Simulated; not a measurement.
## λ, α²F and ρ(T) of CaSn (Cmcm)

Aim: how strongly do electrons couple to phonons in CaSn (Cmcm), and what resistivity does that give?

Calculated with an electronic-structure code; DFT PBEsol, scalar-relativistic, plane waves, PAW.

### Step 1. The starting structure

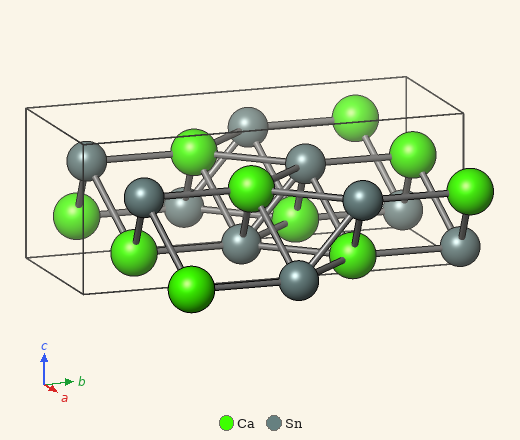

The starting structure, seen slightly off an axis (calcium green, tin teal). 2×1×1 cells are drawn. This picture shows the conventional cell, with its axes. Some periodic images of atoms are drawn too.

### Step 2. Relaxing cell and atoms

The structure is brought to rest under this functional.

Input file input.yaml:

```yaml
crystal:
  lattice:
    - [2.4137587036, -5.7536516561, 0.0]
    - [2.4137587036, 5.7536516561, 0.0]
    - [0.0, 0.0, 4.38320957]
  atoms:
    - { symbol: Ca, position: [0.1333139, 0.8666861, 0.25] }
    - { symbol: Ca, position: [0.8666861, 0.1333139, 0.75] }
    - { symbol: Sn, position: [0.4156536, 0.5843464, 0.25] }
    - { symbol: Sn, position: [0.5843464, 0.4156536, 0.75] }
kpoints:
  mp_grid: { grid: [8, 8, 8] }
hamiltonian:
  xc: pbesol
scf:
  occupations: { method: gaussian, width: 0.1 }
output:
  forces: true
  stress: true
  eigenvalues: true
relax:
  adjacent_minimum: "off"
  f_tol: 0.005
  max_steps: 80
  cell: { stress_tol: 0.05 }
```

On the command line:

```console
> dft run input.yaml --threads 8 --pin off --max-ram 16384MiB --backend cpu --events-out ev --progress --plain --runs-dir out
```

Numbers of over 12 decimals in the logs are rounded to 6 here.

Log:

```text
Engine: dft, aarch64-unknown-linux-gnu
Pseudopotentials: kind: paw
Pseudopotential: Ca, paw, valence charge 10, recommended cutoff 420 eV (normal), Ca.paw
Pseudopotential: Sn, paw, valence charge 14, recommended cutoff 420 eV (normal), Sn.paw
Functional definition: PBEsol
  exchange = pbesol_x
  correlation = pbesol_c
Crystal: 4 atoms, lattice volume = 121.747 Å³
Basis set: ecut = 420 eV, 2373 PW (Γ), exchange–correlation on 90×90×60 points (8 copies of the dense FFT grid, shifted against one another)
Bands: 29, of which v1, the nominal top of the filled ones, is band 24 counted from 1 (23 counted from 0)
Symmetry: 8 space group operations
Space group: Cmcm (ITA 63), of the structure as read, at distance tolerance 5.0e-5 Å
k-points: 105 of 512
Non-local potential: Ca, projectors of the file, l = 0: 3, l = 1: 2, l = 2: 2
Non-local potential: Sn, projectors of the file, l = 0: 2, l = 1: 2, l = 2: 2, l = 3: 2
PAW form: soft (Blöchl's): semilocal exchange-correlation on the pseudo side does not see the compensation charge
PAW frozen core: Ca, regenerated for the run's functional, and the local potential with it (the file was generated under x = pbe(κ = 0.804, μ = 0.219515), c = pbe(β = 0.066725))
PAW frozen core: Sn, regenerated for the run's functional, and the local potential with it (the file was generated under x = pbe(κ = 0.804, μ = 0.219515), c = pbe(β = 0.066725))
PAW one-centre angular grid: Ca, 110 points (default); XC on 64 Gauss nodes
PAW one-centre angular grid: Sn, 590 points (default); XC on 64 Gauss nodes
Initial density: superposition of atomic densities (neutral atoms: chi_scale 0, normalization atom), corrected by the library's trained network
Initial wavefunctions: pseudopotential atomic-orbital guess
Functional: x = pbesol(κ = 0.804, μ = 0.123457), c = pbesol(β = 0.046)
SCF iter   1: F=—  HF=-15489.790242 eV  |F-HF|=—  |Δ(HF+E_count)|=         —  Δρ=2.98e-3  dr2=1.21e-2  ethr=1.77e-3  ⟨swp⟩=9.6  Hψ=16739  notcnv=0
preconditioner: auto → Kerker (q_TF=auto, 2.336 Å⁻¹)  [metal: Δε(μ)=0.008 eV  Ē_g=5.527 eV  σ=0.100 eV  W_gap=0.04  n_scr=26 (ndim 8)  ℏωp=11.7 eV  f_vac=0.000  D(μ)=1.86/eV (n_scr^D=8)]
SCF iter   2: F=—  HF=-15489.787589 eV  |F-HF|=—  |Δ(HF+E_count)|=   2.65e-3  Δρ=1.40e-3  dr2=3.86e-3  ethr=2.53e-5  ⟨swp⟩=2.7  Hψ=6329  notcnv=0  defer=1
SCF iter   3: F=—  HF=-15489.786679 eV  |F-HF|=—  |Δ(HF+E_count)|=   9.10e-4  Δρ=3.96e-4  dr2=6.31e-4  ethr=8.05e-6  ⟨swp⟩=3.0  Hψ=5562  notcnv=0  defer=1
SCF iter   4: F=—  HF=-15489.786537 eV  |F-HF|=—  |Δ(HF+E_count)|=   1.42e-4  Δρ=8.41e-5  dr2=2.60e-5  ethr=1.31e-6  ⟨swp⟩=2.0  Hψ=3525  notcnv=0  defer=1
SCF iter   5: F=—  HF=-15489.786545 eV  |F-HF|=—  |Δ(HF+E_count)|=   7.76e-6  Δρ=3.28e-5  dr2=2.69e-6  ethr=5.42e-8  ⟨swp⟩=2.6  Hψ=4630  notcnv=0  defer=1
SCF iter   6: F=—  HF=-15489.786545 eV  |F-HF|=—  |Δ(HF+E_count)|=   9.02e-8  Δρ=9.87e-6  dr2=2.91e-7  ethr=5.60e-9  ⟨swp⟩=2.3  Hψ=4008  notcnv=0  defer=1
SCF iter   7: F=-15489.786545 eV  HF=-15489.786545 eV  |F-HF|=8.04e-9  |Δ(HF+E_count)|=   2.13e-8  Δρ=2.99e-6  dr2=1.54e-8  ethr=2.08e-10  ⟨swp⟩=9.2  Hψ=14516  notcnv=0
SCF 1 converged in 7 iterations: F = -15489.786545 eV  dr2 = 1.54e-8
  greatest PAW one-centre occupation: 0.995 electrons in one spin orbital (limit 2), on the Ca atom at site 1 (counted from 0), in its partial waves of l = 0
relax step   1: F+E_penalty+E_count = -15489.78654485 eV  Δ(F+E_penalty+E_count) = +0.000e0 eV  max|allowed force component| = 4.045e-2 eV/Å  Δτ_max = 0.0000 Å  P = -1.365 GPa  Ω = 121.747 Å³  (7 SCF iters, dr2 threshold 1.00e-7 eV, accepted)
Crystal: 4 atoms, lattice volume = 116.962 Å³
Basis set: ecut = 420 eV, 2279 PW (Γ), exchange–correlation on 90×90×60 points (8 copies of the dense FFT grid, shifted against one another)
Initial density: handed on by an earlier stage of this run
Initial wavefunctions: those handed on with the density
iter 1 solved again at ethr=3.05e-5 eV; its pass at ethr=3.10e-3 eV (dr2=1.46e-2 eV) is discarded
SCF iter   1: F=—  HF=-15489.812595 eV  |F-HF|=—  |Δ(HF+E_count)|=         —  Δρ=2.06e-3  dr2=1.55e-2  ethr=3.05e-5  ⟨swp⟩=1.5  Hψ=18581  notcnv=0
preconditioner: auto → Kerker (q_TF=auto, 2.352 Å⁻¹)  [metal: Δε(μ)=0.017 eV  Ē_g=18.519 eV  σ=0.100 eV  W_gap=0.09  n_scr=26 (ndim 8)  ℏωp=22.8 eV  f_vac=0.000  D(μ)=1.86/eV (n_scr^D=8)]
SCF iter   2: F=—  HF=-15489.809489 eV  |F-HF|=—  |Δ(HF+E_count)|=   3.11e-3  Δρ=1.28e-3  dr2=6.20e-3  ethr=3.05e-5  ⟨swp⟩=1.8  Hψ=3200  notcnv=0
SCF iter   3: F=—  HF=-15489.807672 eV  |F-HF|=—  |Δ(HF+E_count)|=   1.82e-3  Δρ=2.77e-4  dr2=1.94e-4  ethr=1.29e-5  ⟨swp⟩=2.0  Hψ=3618  notcnv=0
SCF iter   4: F=—  HF=-15489.807644 eV  |F-HF|=—  |Δ(HF+E_count)|=   2.79e-5  Δρ=9.82e-5  dr2=1.52e-5  ethr=4.05e-7  ⟨swp⟩=3.0  Hψ=5711  notcnv=0
SCF iter   5: F=—  HF=-15489.807644 eV  |F-HF|=—  |Δ(HF+E_count)|=   1.79e-7  Δρ=2.74e-5  dr2=1.76e-6  ethr=3.17e-8  ⟨swp⟩=2.6  Hψ=4463  notcnv=0
SCF iter   6: F=-15489.807643 eV  HF=-15489.807643 eV  |F-HF|=3.18e-8  |Δ(HF+E_count)|=   1.99e-7  Δρ=6.37e-6  dr2=7.64e-8  ethr=8.33e-10  ⟨swp⟩=8.6  Hψ=15000  notcnv=0
SCF 2 converged in 6 iterations: F = -15489.807643 eV  dr2 = 7.64e-8
relax step   2: F+E_penalty+E_count = -15489.80764343 eV  Δ(F+E_penalty+E_count) = -2.110e-2 eV  max|allowed force component| = 3.822e-2 eV/Å  Δτ_max = 0.0182 Å  P = +0.116 GPa  Ω = 116.962 Å³  energy of the carried Pulay correction = +3.641e-4 eV  (6 SCF iters, dr2 threshold 4.00e-7 eV, accepted)
Crystal: 4 atoms, lattice volume = 117.380 Å³
iter 1 solved again at ethr=2.05e-6 eV; its pass at ethr=3.10e-3 eV (dr2=9.83e-4 eV) is discarded
SCF iter   1: F=—  HF=-15489.808598 eV  |F-HF|=—  |Δ(HF+E_count)|=         —  Δρ=5.01e-4  dr2=1.20e-3  ethr=2.05e-6  ⟨swp⟩=2.7  Hψ=17468  notcnv=0
preconditioner: auto → Kerker (q_TF=auto, 2.351 Å⁻¹)  [metal: Δε(μ)=0.012 eV  Ē_g=18.579 eV  σ=0.100 eV  W_gap=0.07  n_scr=26 (ndim 8)  ℏωp=22.7 eV  f_vac=0.000  D(μ)=1.87/eV (n_scr^D=8)]
SCF iter   2: F=—  HF=-15489.808421 eV  |F-HF|=—  |Δ(HF+E_count)|=   1.77e-4  Δρ=3.15e-4  dr2=5.48e-4  ethr=2.05e-6  ⟨swp⟩=1.1  Hψ=3053  notcnv=0
SCF iter   3: F=—  HF=-15489.808274 eV  |F-HF|=—  |Δ(HF+E_count)|=   1.46e-4  Δρ=6.98e-5  dr2=2.06e-5  ethr=1.14e-6  ⟨swp⟩=2.0  Hψ=3515  notcnv=0
SCF iter   4: F=—  HF=-15489.808272 eV  |F-HF|=—  |Δ(HF+E_count)|=   2.52e-6  Δρ=3.08e-5  dr2=1.58e-6  ethr=4.30e-8  ⟨swp⟩=2.9  Hψ=5393  notcnv=0
SCF iter   5: F=—  HF=-15489.808272 eV  |F-HF|=—  |Δ(HF+E_count)|=   5.45e-8  Δρ=8.36e-6  dr2=1.36e-7  ethr=3.29e-9  ⟨swp⟩=2.3  Hψ=4187  notcnv=0
SCF iter   6: F=-15489.808272 eV  HF=-15489.808272 eV  |F-HF|=1.44e-9  |Δ(HF+E_count)|=   1.53e-8  Δρ=2.91e-6  dr2=1.24e-8  ethr=2.14e-10  ⟨swp⟩=7.1  Hψ=12648  notcnv=0
SCF 3 converged in 6 iterations: F = -15489.808272 eV  dr2 = 1.24e-8
relax step   3: F+E_penalty+E_count = -15489.80827173 eV  Δ(F+E_penalty+E_count) = -6.283e-4 eV  max|allowed force component| = 5.893e-3 eV/Å  Δτ_max = 0.0078 Å  P = -0.004 GPa  Ω = 117.380 Å³  energy of the carried Pulay correction = +3.317e-4 eV  (6 SCF iters, dr2 threshold 1.03e-7 eV, accepted)
[...]
relax step   4: F+E_penalty+E_count = -15489.80828347 eV  Δ(F+E_penalty+E_count) = -1.174e-5 eV  max|allowed force component| = 4.887e-3 eV/Å  Δτ_max = 0.0009 Å  P = -0.009 GPa  Ω = 117.373 Å³  energy of the carried Pulay correction = +3.322e-4 eV  (5 SCF iters, dr2 threshold 2.17e-9 eV, accepted)
Initial wavefunctions: pseudopotential atomic-orbital guess (no wavefunctions were taken with the density)
iter 1 solved again at ethr=6.96e-8 eV; its pass at ethr=3.10e-3 eV (dr2=3.34e-5 eV) is discarded
SCF iter   1: F=—  HF=-15489.807959 eV  |F-HF|=—  |Δ(HF+E_count)|=         —  Δρ=2.51e-5  dr2=1.14e-7  ethr=6.96e-8  ⟨swp⟩=4.0  Hψ=26048  notcnv=0
preconditioner: auto → Kerker (q_TF=auto, 2.351 Å⁻¹)  [metal: Δε(μ)=0.008 eV  Ē_g=18.572 eV  σ=0.100 eV  W_gap=0.04  n_scr=26 (ndim 8)  ℏωp=22.7 eV  f_vac=0.000  D(μ)=1.86/eV (n_scr^D=8)]
SCF iter   2: F=—  HF=-15489.807962 eV  |F-HF|=—  |Δ(HF+E_count)|=   2.50e-6  Δρ=1.25e-5  dr2=2.89e-8  ethr=2.37e-10  ⟨swp⟩=2.0  Hψ=5478  notcnv=0
SCF iter   3: F=—  HF=-15489.807962 eV  |F-HF|=—  |Δ(HF+E_count)|=   3.50e-8  Δρ=2.87e-6  dr2=3.02e-9  ethr=6.01e-11  ⟨swp⟩=2.0  Hψ=4700  notcnv=0
SCF iter   4: F=—  HF=-15489.807962 eV  |F-HF|=—  |Δ(HF+E_count)|=   1.24e-9  Δρ=2.50e-7  dr2=9.45e-11  ethr=6.29e-12  ⟨swp⟩=2.0  Hψ=3679  notcnv=0
SCF iter   5: F=-15489.807962 eV  HF=-15489.807962 eV  |F-HF|=5.46e-12  |Δ(HF+E_count)|=  9.09e-12  Δρ=6.69e-8  dr2=1.58e-11  ethr=1.00e-12  ⟨swp⟩=7.0  Hψ=12920  notcnv=0
SCF 5 converged in 5 iterations: F = -15489.807962 eV  dr2 = 1.58e-11
relax step   5: F+E_penalty+E_count = -15489.80796193 eV  Δ(F+E_penalty+E_count) = +3.215e-4 eV  max|allowed force component| = 4.683e-3 eV/Å  Δτ_max = 0.0000 Å  P = -0.009 GPa  Ω = 117.373 Å³  stress off target by 1.30e-2 GPa  SCF on the basis re-selected at this cell (its energy is not comparable with the rows above)  (5 SCF iters)
basis re-selected at this cell: Δ(F+E_penalty+E_count) = +3.215e-4 eV, ΔP = -0.001 GPa vs the last step (what re-selecting the basis moved, of the pressure what is left beyond the Pulay correction that the steps carried, after the strain that the cell walked since its last selection, with what the two solves' SCF thresholds leave and, on support functions, any second-order correction that the steps lacked; it is no m [...]
SCF converged after 5 iterations
Free energy (F): -15489.807962 eV
Harris-Foulkes:  -15489.807962 eV  (|F-HF|=5.46e-12)
Internal energy: -15489.798639 eV  (E = F + TS)
E sigma→0 (E₀):  -15489.803300 eV
Entropy (-TS):   -0.009323 eV (-2.331 meV/atom)
Fermi energy:    8.653512 eV
--- Per-component energies (eV) ---
  E_band       = -483.502883
  E_kinetic    = 932.911263
  E_local      = -3565.180287  (includes V_loc(G=0)·N_el)
  E_nonlocal   = 68.481236
  E_hartree    = 1729.302208
  E_xc         = -1030.365354
  E_vxc        = -535.088483  (∫ρ·V_xc dr)
  E_paw        = -9806.142849  (= ΣΔE_a)
  E_vpaw       = -843.230913  (= ΣTr[D̂ρ^β])
  E_aug_tail   = -0.000012  (compensation charges beyond the density's cutoff)
  E_ewald      = -3819.612112
  E_core_change = 0.807268  (= ΣΔE_core)
  E_smearing   = -0.009323  (= −TS)
  E_closure    = 0.000000  (closes the sum)
  Σ components = -15489.807962   (vs F -15489.807962, Δ=0.00e0)
--- Forces (eV/Å), atoms counted from 1 ---
  atom   1  Ca    -0.00000000    -0.00033142     0.00000000
  atom   2  Ca     0.00000000     0.00033142    -0.00000000
  atom   3  Sn     0.00000000    -0.00468272    -0.00000000
  atom   4  Sn     0.00000000     0.00468272     0.00000000
  max |Σ_I F_I| component: 0.00e0 eV/Å
--- Stress (GPa, compression-positive) ---
       -0.003818      -0.000000      -0.000000
       -0.000000      -0.013017       0.000000
       -0.000000       0.000000      -0.011621
  P = ⅓ Tr σ = -0.0095 GPa (-0.095 kbar)
--- Band table (eV; the first three rows and the last of 105) ---
  k-point 0: bands = [... 20 lower, 6.0956, 7.1764, 7.5922, 8.8109, 9.3312, 9.5414, 10.8322, 11.5993, ... 1 higher]
  k-point 1: bands = [... 20 lower, 6.2007, 6.6844, 7.2070, 9.0982, 9.5402, 9.6314, 10.5469, 10.8050, ... 1 higher]
  k-point 2: bands = [... 20 lower, 5.8327, 6.4784, 7.3040, 8.6209, 8.9658, 9.7390, 10.3266, 10.7001, ... 1 higher]
  k-point 104: bands = [... 20 lower, 5.0925, 5.0925, 7.9601, 7.9601, 9.6141, 9.6141, 11.2390, 11.2390, ... 1 higher]
--- Relaxed structure (4 steps of the walk, 4 accepted, 1 SCFs on fresh bases) ---
  F+E_penalty+E_count = -15489.80796193 eV   max|allowed force component| = 4.683e-3 eV/Å   (the final SCF, on the basis selected at the relaxed cell)
  cell:  # Å, volume = 117.3730 Å³
    - [2.370243, -5.721169, 0]
    - [2.370243, 5.721169, 0]
    - [0, 0, 4.327733]
  atoms:
    - { symbol: Ca, position: [0.134154, 0.865846, 0.25] }
    - { symbol: Ca, position: [0.865846, 0.134154, 0.750000] }
    - { symbol: Sn, position: [0.414827, 0.585173, 0.25] }
    - { symbol: Sn, position: [0.585173, 0.414827, 0.750000] }
```

The job ended after 16 s (8 threads of Arm Neoverse V1, shared host; peak memory 0.72 GiB; 2 min of CPU time).

Step by step:

```
step  energy less that of the first step (eV)  largest force component (eV/Å)  pressure (GPa)  volume (Å³)
   1                                   0.0000                          0.0405           -1.36       121.75
   2                                  -0.0211                          0.0382            0.12       116.96
   3                                  -0.0217                          0.0059            0.00       117.38
   4                                  -0.0217                          0.0049           -0.01       117.37
  5*                                  -0.0214                          0.0047           -0.01       117.37
```

Relaxation steps marked * repeat the geometry before them on a plane-wave basis chosen anew for their cell, so energy and pressure can jump there.

The run keeps the 8 symmetry operations that it works with, so distortions that break them were not tested.

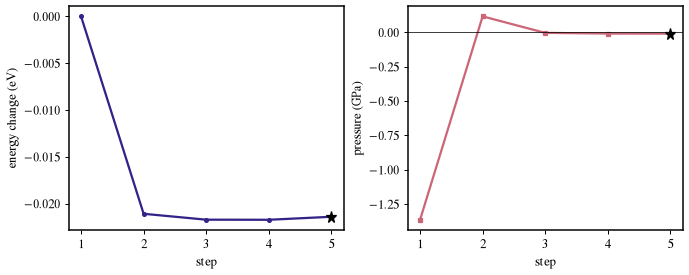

Energy and pressure along the relaxation. Stars mark steps on a basis chosen anew.

| conventional cell, symmetrised | before | after | change |
| --- | --- | --- | --- |
| a (Å) | 4.828 | 4.740 | -1.8 % |
| b (Å) | 11.507 | 11.442 | -0.6 % |
| c (Å) | 4.383 | 4.328 | -1.3 % |
| volume (Å³/atom) | 30.44 | 29.34 | -3.6 % |

This step gave:

```yaml
pressure: -0.009485 GPa
volume_per_atom: 29.34 Å³
metallic_on_mesh: yes
gap_on_the_k_mesh: 0 eV
```

The largest force is now 0.0047 eV/Å and the largest stress component 0.013 GPa.

### Step 3. Relaxing tightly for phonons

Phonons are second derivatives about the minimum, so the remaining forces must be small: the thresholds are tightened.

Input file input.yaml:

```yaml
crystal:
  lattice:
    - [2.3702431065, -5.7211693144, 0.0]
    - [2.3702431065, 5.7211693144, 0.0]
    - [0.0, 0.0, 4.327733101]
  atoms:
    - { symbol: Ca, position: [0.1341539986, 0.8658460014, 0.25] }
    - { symbol: Ca, position: [0.8658460014, 0.1341539986, 0.75] }
    - { symbol: Sn, position: [0.4148272765, 0.5851727235, 0.25] }
    - { symbol: Sn, position: [0.5851727235, 0.4148272765, 0.75] }
kpoints:
  mp_grid: { grid: [6, 6, 6] }
hamiltonian:
  xc: pbesol
scf:
  occupations: { method: methfessel_paxton, width: 0.2 }
output:
  forces: true
  stress: true
  eigenvalues: true
relax:
  adjacent_minimum: "off"
  f_tol: 0.001
  max_steps: 60
  cell: { stress_tol: 0.01 }
```

Log:

```text
[the first part of the log is left out]
  E_aug_tail   = -0.000012  (compensation charges beyond the density's cutoff)
  E_ewald      = -3819.549432
  E_core_change = 0.807268  (= ΣΔE_core)
  E_smearing   = -0.001574  (= −TS)
  E_closure    = -0.000000  (closes the sum)
  Σ components = -15489.796985   (vs F -15489.796985, Δ=0.00e0)
--- Forces (eV/Å), atoms counted from 1 ---
  atom   1  Ca     0.00000000     0.00012480     0.00000000
  atom   2  Ca     0.00000000    -0.00012480     0.00000000
[...]
P = ⅓ Tr σ = -0.0016 GPa (-0.016 kbar)
--- Band table (eV; the first three rows and the last of 52) ---
[...]
--- Relaxed structure (4 steps of the walk, 4 accepted, 1 SCFs on fresh bases) ---
[...]
cell:  # Å, volume = 117.3824 Å³
    - [2.363729, -5.721421, 0.0]
    - [2.363729, 5.721421, 0.0]
    - [0.0, 0.0, 4.339816]
  atoms:
    - { symbol: Ca, position: [0.134452, 0.865548, 0.250000] }
    - { symbol: Ca, position: [0.865548, 0.134452, 0.750000] }
    - { symbol: Sn, position: [0.415083, 0.584917, 0.250000] }
    - { symbol: Sn, position: [0.584917, 0.415083, 0.750000] }
```

It took 8 s on 8 threads; peak memory 0.61 GiB.

Relaxation path:

```
step  energy less that of the first step (eV)  largest force component (eV/Å)  pressure (GPa)  volume (Å³)
   1                                   0.0000                          0.0105            0.01       117.37
   2                                  -0.0003                          0.0062            0.00       117.39
   3                                  -0.0003                          0.0034           -0.01       117.39
   4                                  -0.0003                          0.0001            0.00       117.38
   5                                  -0.0003                          0.0001            0.00       117.38
```

The log counts 1 steps on a newly chosen plane-wave basis, not all of them marked here; energy and pressure can jump at such steps.

```csv
"conventional cell, symmetrised",before,after,change
a (Å),4.740,4.727,-0.3 %
b (Å),11.442,11.443,+0.0 %
c (Å),4.328,4.340,+0.3 %
volume (Å³/atom),29.34,29.35,+0.0 %
```

Final coordinates:

```xyz
4
Lattice="2.3637 -5.7214 0.0000 2.3637 5.7214 0.0000 0.0000 0.0000 4.3398" Properties=species:S:1:pos:R:3 pbc="T T T"
Ca    2.3637    4.1829    1.0850
Ca    2.3637   -4.1829    3.2549
Sn    2.3637    0.9717    1.0850
Sn    2.3637   -0.9717    3.2549
```

Numbers from this step:

* pressure: -0.001574 GPa
* volume per atom: 29.35 Å³

The largest force is now 1.3e-4 eV/Å and the largest stress component 0.0028 GPa, small enough for phonons.

(Continued in part 2 of 3.)

[Logs are printed without paths, hosts, clocks, repeated set-up lines and the standing remarks that a program may print on its own settings, such as how far it seeks lower states.]

[Hosts, paths, dates, database ids (printed as entryN), source tags and the programs' standing remarks are cut or masked in the printed files.]
